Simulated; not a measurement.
## Dielectric-response calculation of Si

System: Si (2 atoms in the cell).
Method: DFT PBE, scalar-relativistic, plane waves, PAW, no spin polarisation.

The structure derives from an entry of the Crystallography Open Database. Figures and captions count atoms from 1; the log counts them from 0 in places.

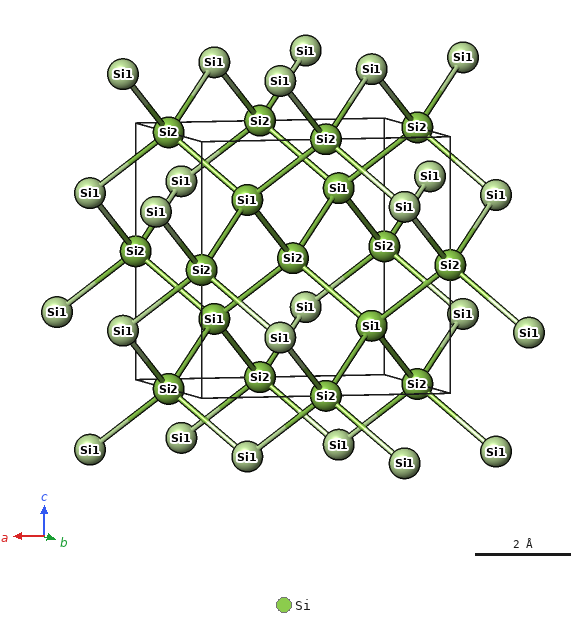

*The structure as given in the input (ball-and-stick view of the cell 4 times as large as that of the calculation, set on its symmetry axes, seen at an oblique angle; neighbours outside the cell are drawn fainter; atoms are numbered from 1 in the order of the input).*

Near neighbours in the crystal (not all of them lie inside the picture): Si has 4 Si at 2.35 Å.

Summary:

| quantity | value |
| --- | --- |
| outcome | converged |
| space group (tolerance 0.01 Å) | Fd-3m (227) |
| electrons treated | 8 |
| free energy | −1271.6099 eV |
| Fermi energy | 6.252 eV |
| gap on the k-point mesh | 0.61 eV |
| largest force (length of the vector) | under 0.001 eV/Å |
| ε∞ (xx, yy, zz) | 12.42, 12.42, 12.42 |
| Born charges (mean of the diagonal) | Si1, Si2 (0.00 e) |
| hardware | 4 threads of Arm Neoverse V1, 24 GiB of memory available, shared host |
| wall time | 1.7 s (CPU time 5.9 s) |
| peak memory | 0.35 GiB |

Remarks:

The program warns: the k-point mesh is coarse for the field response.

The input:
```yaml
crystal:
  lattice:
    - [0.0, 2.71356, 2.71356]
    - [2.71356, 0.0, 2.71356]
    - [2.71356, 2.71356, 0.0]
  atoms:
    - { symbol: Si, position: [0.75, 0.75, 0.75] }
    - { symbol: Si, position: [0.5, 0.5, 0.5] }
basis:
  ecutwfc: 420
  ecutrho_ratio: 4
kpoints:
  mp_grid: { grid: [8, 8, 8] }
hamiltonian:
  xc: pbe
scf:
  occupations: { method: fixed }
output:
  forces: true
  stress: false
  eigenvalues: true
dielectric:
  field_mesh: kpoints
```

Launch command:
```bash
dft run input.yaml --threads 4 --pin off --max-ram 10240MiB --backend cpu --events-out ev --progress --plain --runs-dir out
```

Output:
```
Engine: dft, aarch64-unknown-linux-gnu
Pseudopotentials: kind: paw
Pseudopotential: Si, paw, valence charge 4, recommended cutoff 420 eV (normal), Si.paw
Functional definition: PBE
  parameter kappa = 0.804
  parameter beta = 0.06672455060314922
  exchange = pbe_x(kappa = kappa, mu = beta*pi^2/3)
  correlation = pbe_c(beta = beta)
Crystal: 2 atoms, lattice volume = 39.962 Å³
Basis set: ecut = 420 eV, 749 PW (Γ), exchange–correlation on 64×64×64 points (8 copies of the dense FFT grid, shifted against one another)
Bands: 8, of which v1, the nominal top of the filled ones, is band 4 counted from 1 (3 counted from 0)
Symmetry: 48 space group operations
k-points: 59 of 512 (irreducible under 8 space group operations, time reversal used)
Non-local potential: Si, projectors of the file, l = 0: 2, l = 1: 2, l = 2: 2
PAW form: soft (Blöchl's): semilocal exchange-correlation on the pseudo side does not see the compensation charge
PAW one-centre angular grid: Si, 110 points (default); XC on 64 Gauss nodes
Initial density: superposition of atomic densities (neutral atoms: chi_scale 0, normalization atom), corrected by the library's trained network
Initial wavefunctions: pseudopotential atomic-orbital guess
Functional: x = pbe(κ = 0.804, μ = 0.2195149727645171), c = pbe(β = 0.06672455060314922)
SCF iter   1: F=—  HF=-1271.609555 eV  |F-HF|=—  |Δ(HF+E_count)|=         —  Δρ=1.07e-3  dr2=2.36e-4  ethr=1.77e-3  ⟨swp⟩=4.2  Hψ=3402  notcnv=0  defer=103
preconditioner: auto → none  [insulator: Δε(μ)=0.611 eV  Ē_g=9.492 eV  n_scr=8 (ndim 8)  ℏωp=16.6 eV  f_vac=0.000  ε∞_Penn≈4.1]
SCF iter   2: F=—  HF=-1271.609900 eV  |F-HF|=—  |Δ(HF+E_count)|=   3.45e-4  Δρ=4.61e-4  dr2=4.24e-5  ethr=2.95e-6  ⟨swp⟩=2.2  Hψ=1272  notcnv=0  defer=112
SCF iter   3: F=—  HF=-1271.609946 eV  |F-HF|=—  |Δ(HF+E_count)|=   4.61e-5  Δρ=8.55e-5  dr2=1.98e-6  ethr=5.30e-7  ⟨swp⟩=2.5  Hψ=721  notcnv=0  defer=103
SCF iter   4: F=—  HF=-1271.609949 eV  |F-HF|=—  |Δ(HF+E_count)|=   2.44e-6  Δρ=2.49e-5  dr2=1.94e-7  ethr=2.48e-8  ⟨swp⟩=2.0  Hψ=693  notcnv=0  defer=38
SCF iter   5: F=—  HF=-1271.609947 eV  |F-HF|=—  |Δ(HF+E_count)|=   1.37e-6  Δρ=2.32e-6  dr2=1.00e-9  ethr=2.43e-9  ⟨swp⟩=2.0  Hψ=708  notcnv=0  defer=16
SCF iter   6: F=-1271.609947 eV  HF=-1271.609947 eV  |F-HF|=5.91e-12  |Δ(HF+E_count)|=  9.51e-10  Δρ=3.74e-7  dr2=3.67e-11  ethr=1.25e-12  ⟨swp⟩=6.6  Hψ=2704  notcnv=0
SCF 1 converged in 6 iterations: F = -1271.609947 eV  dr2 = 3.67e-11
  greatest PAW one-centre occupation: 0.634 electrons in one spin orbital (limit 2), on the Si atom at site 1 (counted from 0), in its partial waves of l = 0
```

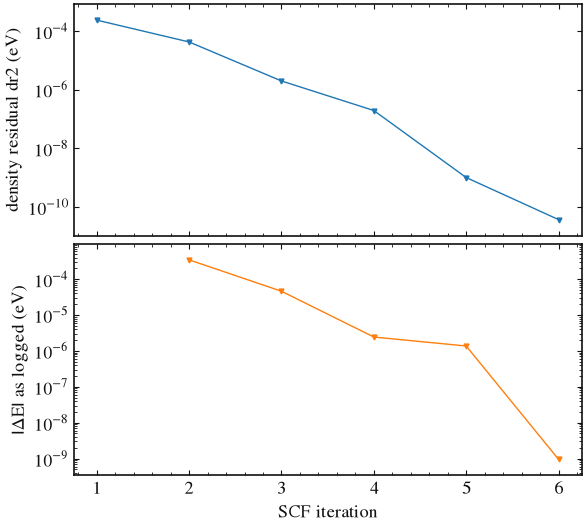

*Convergence of the self-consistent field: density residual dr2 and size of the energy change against the SCF iteration.*

The residual falls at every step.

```
NSCF: frozen V_eff on 39 k-points
DFPT response loops at Γ: preconditioner auto → none (the input reference at scf.mixing.eps_inf says where Resta's filter doesn't serve); β = 0.50; Broyden in place of MSR1
WARN: field response: the 8×8×8 k-mesh looks too coarse for the field response at k = (0.0000, 0.0000, 0.0000), direct gap 2.561 eV: take ε∞, Z* and everything formed from them as unconverged in the mesh. The response there varies over an interband length of 2.73 Å as this mesh's differences read it, which a coarse mesh reads short; the mesh's real-space period, 30.7 Å, is under 14 times that, 38.2 Å: field_mesh: auto, beside no phonons.dynamical_quadrupoles, solves it inside a basis that this mesh spans and, under method: fd, where it gets none, on a denser mesh; else type a denser kpoints.mp_grid, and compare
SCF converged after 6 iterations
Free energy (F): -1271.609947 eV
Harris-Foulkes:  -1271.609947 eV  (|F-HF|=5.91e-12)
Internal energy: -1271.609947 eV  (E = F + TS)
E sigma→0 (E₀):  -1271.609947 eV
Fermi energy:    6.251883 eV
--- Per-component energies (eV) ---
  E_band       = 9.459126
  E_kinetic    = 80.932954
  E_local      = -54.718279  (includes V_loc(G=0)·N_el)
  E_nonlocal   = 52.048595
  E_hartree    = 14.902076
  E_xc         = -110.467650
  E_vxc        = -93.606889  (∫ρ·V_xc dr)
  E_paw        = -1025.625092  (= ΣΔE_a)
  E_vpaw       = -5.001448  (= ΣTr[D̂ρ^β])
  E_aug_tail   = 0.000012  (compensation charges beyond the density's cutoff)
  E_ewald      = -228.682563
  E_smearing   = -0.000000  (= −TS)
  E_closure    = -0.000000  (closes the sum)
  Σ components = -1271.609947   (vs F -1271.609947, Δ=0.00e0)
--- Forces (eV/Å), atoms counted from 1 ---
  atom   1  Si    -0.00000000    -0.00000000    -0.00000000
  atom   2  Si    -0.00000000    -0.00000000    -0.00000000
  max |Σ_I F_I| component: 7.86e-17 eV/Å
--- Band table (eV; the first three rows and the last of 59) ---
  k-point 0: bands = ["-5.7236", "6.2519", "6.2519", "6.2519", "8.8129", "8.8129", "8.8129", "9.6388"]
  k-point 1: bands = ["-5.5191", "4.6524", "5.9622", "5.9622", "8.7569", "9.2381", "9.2381", "10.9796"]
  k-point 2: bands = ["-4.9224", "2.3213", "5.4907", "5.4907", "8.2852", "9.7563", "9.7563", "13.1854"]
  k-point 58: bands = ["-1.4071", "-1.4071", "2.3919", "2.3919", "10.5189", "10.5189", "11.2586", "11.2586"]
--- Dielectric response (ions clamped): 1 representative field direction + reference, on 59 of 512 k-points (Σ response iterations 6) ---
  k mesh reduced under 8 symmetry operations, with k and −k counted as one. Each operation leaves every solved perturbation unchanged. A smaller set is not considered because the run solves the response to a homogeneous field
  ε∞ (high-frequency dielectric tensor):
       12.416833    -0.000000    -0.000000
        0.000000    12.416833    -0.000000
        0.000000    -0.000000    12.416833
  Born effective charges Z* (e; rows j = field, columns β = displacement):
    site 0:
         0.00000    0.00000    0.00000
         0.00000    0.00000    0.00000
         0.00000    0.00000    0.00000
    site 1:
         0.00000   -0.00000   -0.00000
         0.00000    0.00000   -0.00000
        -0.00000   -0.00000    0.00000
  Z* charge neutrality: 1.284e-5 e pre-enforcement
  k-mesh period / interband length: 30.7 Å / 2.73 Å = 11.27 at k = (0.0000, 0.0000, 0.0000), direct gap 2.561 eV — UNDER 14: by this measure the k-mesh is too coarse for the response
```

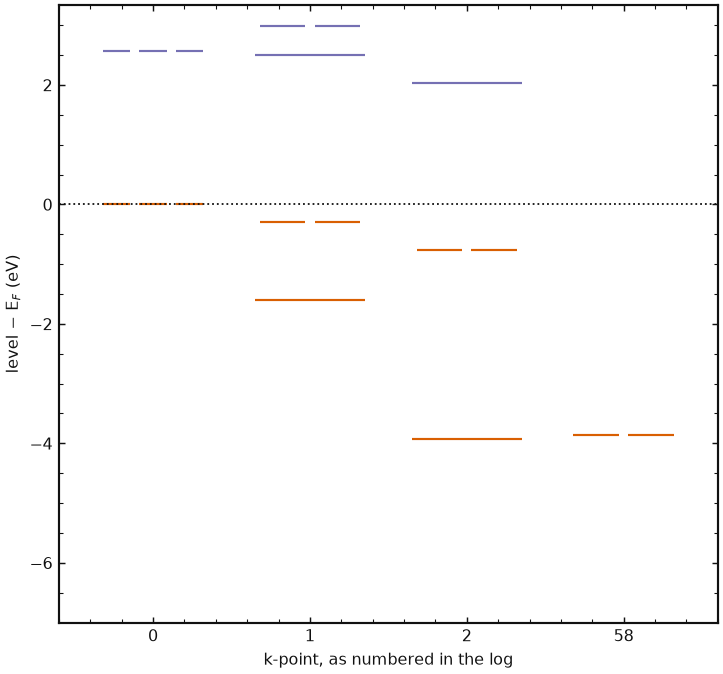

*Kohn–Sham levels near the Fermi level (dotted) at the few k-points that the log prints; levels within 0.02 eV of each other stand side by side.*

Among these points the highest filled and lowest empty levels are 2.03 eV apart; the gap on the full mesh, 0.61 eV, has an edge at a point that isn't printed.
